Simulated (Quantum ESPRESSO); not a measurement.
# How phonons limit the conductivity of Pb

Pb in the cubic space group Fm3̄m; a = 4.880 Å. Computed with LDA in Quantum ESPRESSO: phonons by linear response on 6 × 6 × 6 wavevectors and couplings interpolated to a 48 × 48 × 48 mesh.

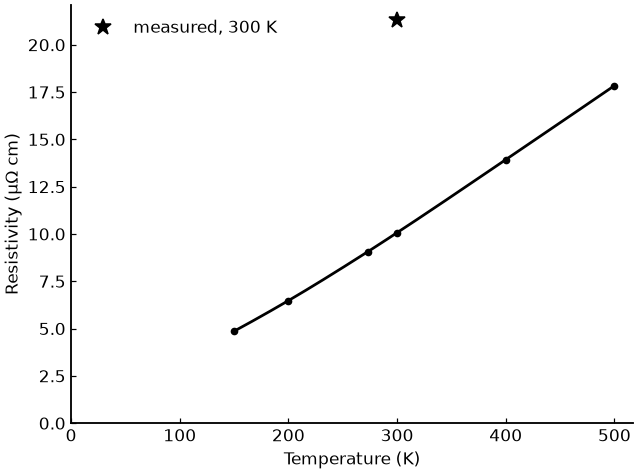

At 300 K scattering by phonons gives 10.1 μΩ cm. The measured resistivity of Pb is 21.3 μΩ cm, so the calculation is 53 % too low. Above room temperature the resistivity rises as T to the power 1.12, almost in proportion to T. Impurities, defects and surfaces, which add to the resistivity of a real sample, are left out.

Spin–orbit coupling is left out; with Pb in the crystal it can change these values noticeably.

Wall times in the study that this comes from, which may hold more runs than are used here (LDA, Pb, 1 atom, cutoff 761.9 eV), all on 16 MPI ranks of Arm Neoverse V2, shared host:

| program | run | k-mesh | q-mesh | fine q-mesh | dense mesh | wall time |
| --- | --- | --- | --- | --- | --- | --- |
| Quantum ESPRESSO's pw.x | SCF | 18×18×18 | – | – | – | 2.7 s |
| Quantum ESPRESSO's ph.x | phonons by linear response | 18×18×18 | 6×6×6 | – | – | 33 min |
| Quantum ESPRESSO's epw.x | resistivity from the Boltzmann equation | 12×12×12 | 6×6×6 | 24×24×24 | 48×48×48 | 14 min |

Each time is that of one step. Some steps read the files of earlier runs, which need not all be listed here.

[This study's Quantum ESPRESSO runs used version 7.5.]
